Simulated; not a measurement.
Run report: Li2AsH, single-point calculation

The run: single-point calculation of Li2AsH (4 atoms in the cell). Method and program: DFT PBE, scalar-relativistic, plane waves, PAW, no spin polarisation.

The structure was made by swapping elements on the sites of another compound; it need not be a known phase. It belongs to a series of runs on one base structure; here: N replaced by As, lengths x 1.080, a random strain and shift of atoms within the space group. Figures and captions count atoms from 1; the log counts them from 0 in places.

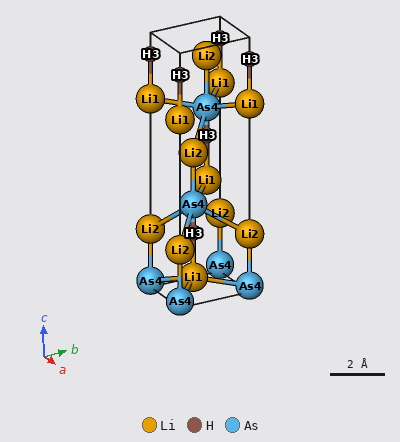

**Figure 1.** The input geometry (ball-and-stick view of the cell 3 times as large as that of the calculation, set on its symmetry axes, seen slightly off an axis; atoms are numbered from 1 in the order of the input).

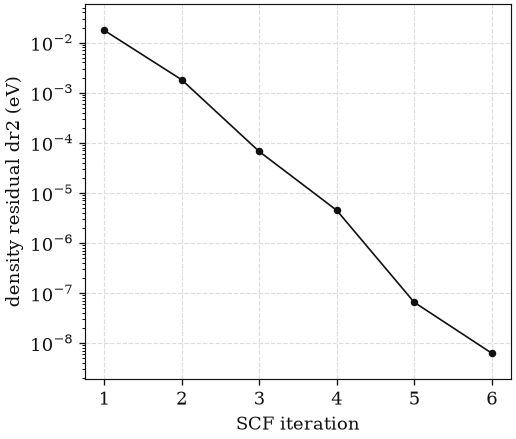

**Figure 2.** Convergence of the self-consistent field: density residual dr2 against the SCF iteration. The residual falls at every step.

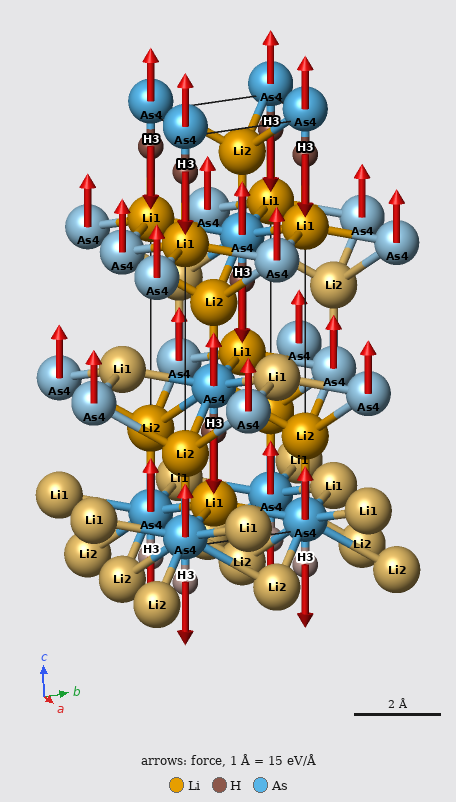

**Figure 3.** Forces on the atoms as red arrows (ball-and-stick view of the cell 3 times as large as that of the calculation, set on its symmetry axes, seen slightly off an axis; neighbours outside the cell are drawn fainter; atoms are numbered from 1 in the order of the input); the smallest are left out. The largest act on H3 (22.54 eV/Å); As4 (19.08 eV/Å). The geometry is not a stationary point of this energy.

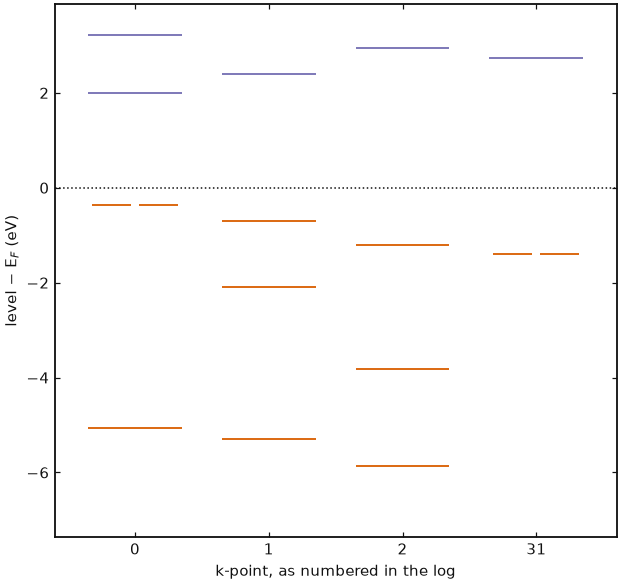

**Figure 4.** Kohn–Sham levels near the Fermi level (dotted) at the few k-points that the log prints; levels within 0.02 eV of each other stand side by side. Among these points the highest filled and lowest empty levels are 2.37 eV apart; the gap on the full mesh, 0.74 eV, has an edge at a point that isn't printed.

The input that produced these results follows, with the program's output.

**The input**
```yaml
crystal:
  lattice:
    - [1.9027037479, 1.0985265211, 3.251744396]
    - [-1.9027037479, 1.0985265211, 3.251744396]
    - [0.0, -2.1970530421, 3.251744396]
  atoms:
    - { symbol: Li, position: [0.2606181307, 0.2606181307, 0.2606181307] }
    - { symbol: Li, position: [0.7719987338, 0.7719987338, 0.7719987338] }
    - { symbol: H, position: [0.0855885397, 0.0855885397, 0.0855885397] }
    - { symbol: As, position: [0.9747935957, 0.9747935957, 0.9747935957] }
basis:
  ecutwfc: 420
kpoints:
  mp_grid: { grid: [6, 6, 6] }
hamiltonian:
  xc: pbe
scf:
  occupations: { method: gaussian, width: 0.1 }
output:
  forces: true
  stress: true
  eigenvalues: true
```

Run as:
```bash
dft run input.yaml --threads 1 --pin off --max-ram 1331MiB --backend cpu --events-out ev --progress --plain --runs-dir out
```

**Output**
```
Engine: dft, x86_64-unknown-linux-gnu
Pseudopotentials: kind: paw
Pseudopotential: Li, paw, valence charge 3, recommended cutoff 420 eV (normal), Li.paw
Pseudopotential: H, paw, valence charge 1, recommended cutoff 420 eV (normal), H.paw
Pseudopotential: As, paw, valence charge 15, recommended cutoff 420 eV (normal), As.paw
Functional definition: PBE
  parameter kappa = 0.804
  parameter beta = 0.06672455060314922
  exchange = pbe_x(kappa = kappa, mu = beta*pi^2/3)
  correlation = pbe_c(beta = beta)
Crystal: 4 atoms, lattice volume = 40.780 Å³
Basis set: ecut = 420 eV, 809 PW (Γ), exchange–correlation on 54×54×54 points (8 copies of the dense FFT grid, shifted against one another)
Bands: 15, of which v1, the nominal top of the filled ones, is band 11 counted from 1 (10 counted from 0)
Symmetry: 6 space group operations
Space group: R3m (ITA 160), of the structure as read, at distance tolerance 3.4e-5 Å
k-points: 32 of 216 (time reversal used)
Non-local potential: Li, projectors of the file, l = 0: 3, l = 1: 2, l = 2: 1
Non-local potential: H, projectors of the file, l = 0: 2, l = 1: 1
Non-local potential: As, projectors of the file, l = 0: 2, l = 1: 2, l = 2: 3, l = 3: 1
PAW form: soft (Blöchl's): semilocal exchange-correlation on the pseudo side does not see the compensation charge
PAW one-centre angular grid: Li, 110 points (default); XC on 64 Gauss nodes
PAW one-centre angular grid: H, 110 points (default); XC on 64 Gauss nodes
PAW one-centre angular grid: As, 590 points (default); XC on 64 Gauss nodes
Initial density: superposition of atomic densities (neutral atoms: chi_scale 0, normalization atom), corrected by the library's trained network
Initial wavefunctions: pseudopotential atomic-orbital guess
Functional: x = pbe(κ = 0.804, μ = 0.2195149727645171), c = pbe(β = 0.06672455060314922)
SCF iter   1: F=—  HF=-5277.521325 eV  |F-HF|=—  |Δ(HF+E_count)|=         —  Δρ=6.21e-3  dr2=1.76e-2  ethr=1.77e-3  ⟨swp⟩=5.1  Hψ=2498  notcnv=0
preconditioner: auto → none  [insulator: Δε(μ)=0.775 eV  Ē_g=11.448 eV  σ=0.100 eV  W_gap=1.00  n_scr=14 (ndim 8)  ℏωp=16.4 eV  f_vac=0.009  D(μ)=0.00/eV (n_scr^D=0)  ε∞_Penn≈3.1]
SCF iter   2: F=—  HF=-5277.516690 eV  |F-HF|=—  |Δ(HF+E_count)|=   4.63e-3  Δρ=2.32e-3  dr2=1.81e-3  ethr=8.00e-5  ⟨swp⟩=1.4  Hψ=771  notcnv=0
SCF iter   3: F=—  HF=-5277.516844 eV  |F-HF|=—  |Δ(HF+E_count)|=   1.54e-4  Δρ=5.51e-4  dr2=6.68e-5  ethr=8.25e-6  ⟨swp⟩=2.0  Hψ=596  notcnv=0
SCF iter   4: F=—  HF=-5277.516867 eV  |F-HF|=—  |Δ(HF+E_count)|=   2.28e-5  Δρ=1.17e-4  dr2=4.46e-6  ethr=3.04e-7  ⟨swp⟩=2.0  Hψ=608  notcnv=0
iter 5 did not close the SCF: its close was put off for the readings that it lacked (scf_convergence_deferred on its scf_iter line)
SCF iter   5: F=-5277.516867 eV  HF=-5277.516867 eV  |F-HF|=8.32e-9  |Δ(HF+E_count)|=   1.74e-7  Δρ=1.77e-5  dr2=6.47e-8  ethr=2.03e-8  ⟨swp⟩=2.0  Hψ=767  notcnv=0
SCF iter   6: F=-5277.516867 eV  HF=-5277.516867 eV  |F-HF|=3.87e-9  |Δ(HF+E_count)|=   2.21e-8  Δρ=4.71e-6  dr2=6.23e-9  ethr=2.94e-10  ⟨swp⟩=2.0  Hψ=1728  notcnv=0
SCF 1 converged in 6 iterations: F = -5277.516867 eV  dr2 = 6.23e-9
  greatest PAW one-centre occupation: 1.000 electrons in one spin orbital (limit 2), on the Li atom at site 0 (counted from 0), in its partial waves of l = 0
SCF converged after 6 iterations
Free energy (F): -5277.516867 eV
Harris-Foulkes:  -5277.516867 eV  (|F-HF|=3.87e-9)
Internal energy: -5277.516867 eV  (E = F + TS)
E sigma→0 (E₀):  -5277.516867 eV
Fermi energy:    8.293819 eV
--- Per-component energies (eV) ---
  E_band       = -410.902192
  E_kinetic    = 179.566102
  E_local      = -2206.656364  (includes V_loc(G=0)·N_el)
  E_nonlocal   = -733.995964
  E_hartree    = 1135.254839
  E_xc         = -117.302191
  E_vxc        = -128.501892  (∫ρ·V_xc dr)
  E_paw        = -1877.004405  (= ΣΔE_a)
  E_vpaw       = 208.175042  (= ΣTr[D̂ρ^β])
  E_aug_tail   = -0.001783  (compensation charges beyond the density's cutoff)
  E_ewald      = -1657.377101
  E_smearing   = -0.000000  (= −TS)
  E_closure    = -0.000000  (closes the sum)
  Σ components = -5277.516867   (vs F -5277.516867, Δ=0.00e0)
--- Forces (eV/Å), atoms counted from 1 ---
  atom   1  Li     0.00000000    -0.00000000    -0.28492344
  atom   2  Li     0.00000000    -0.00000000    -3.17320182
  atom   3  H     -0.00000000     0.00000000    22.54301229
  atom   4  As     0.00000000    -0.00000000   -19.08479644
  max |Σ_I F_I| component: 9.06e-5 eV/Å
--- Stress (GPa, compression-positive) ---
       27.261127       0.000000      -0.000000
        0.000000      27.261127       0.000000
       -0.000000       0.000000     126.820037
  P = ⅓ Tr σ = 60.4474 GPa (604.474 kbar)
--- Band table (eV; the first three rows and the last of 32) ---
  k-point 0: bands = ["-38.5859", "-37.7690", "-27.7111", "-27.2546", "-27.2546", "-27.0038", "-27.0038", "-6.1644", "3.2210", "7.9252", "7.9252", "10.2942", "11.5041", "12.2189", "12.2189"]
  k-point 1: bands = ["-38.5850", "-37.7690", "-27.7108", "-27.2548", "-27.2544", "-27.0031", "-27.0031", "-6.0346", "2.9975", "6.2055", "7.5829", "10.6920", "12.2099", "12.5558", "13.7242"]
  k-point 2: bands = ["-38.5831", "-37.7689", "-27.7103", "-27.2551", "-27.2538", "-27.0019", "-27.0017", "-5.7417", "2.4309", "4.4660", "7.0889", "11.2380", "12.1778", "12.5409", "15.1904"]
  k-point 31: bands = ["-38.5821", "-37.7695", "-27.7081", "-27.2529", "-27.2529", "-27.0039", "-27.0039", "-5.5499", "0.4211", "6.8962", "6.8962", "11.0228", "12.7624", "12.7624", "15.2455"]
```

**Results in brief**

```json
{"quantity": "outcome", "value": "converged"}
{"quantity": "space group (tolerance 0.01 Å)", "value": "R3m (160)"}
{"quantity": "electrons treated", "value": "22"}
{"quantity": "free energy", "value": "−5277.5169 eV"}
{"quantity": "Fermi energy", "value": "8.294 eV"}
{"quantity": "gap on the k-point mesh", "value": "0.74 eV"}
{"quantity": "pressure", "value": "60.45 GPa"}
{"quantity": "largest force (length of the vector)", "value": "22.543 eV/Å"}
{"quantity": "hardware", "value": "1 thread of an x86-64 CPU, shared host"}
{"quantity": "wall time", "value": "4.3 s"}
{"quantity": "peak memory", "value": "0.34 GiB"}
```
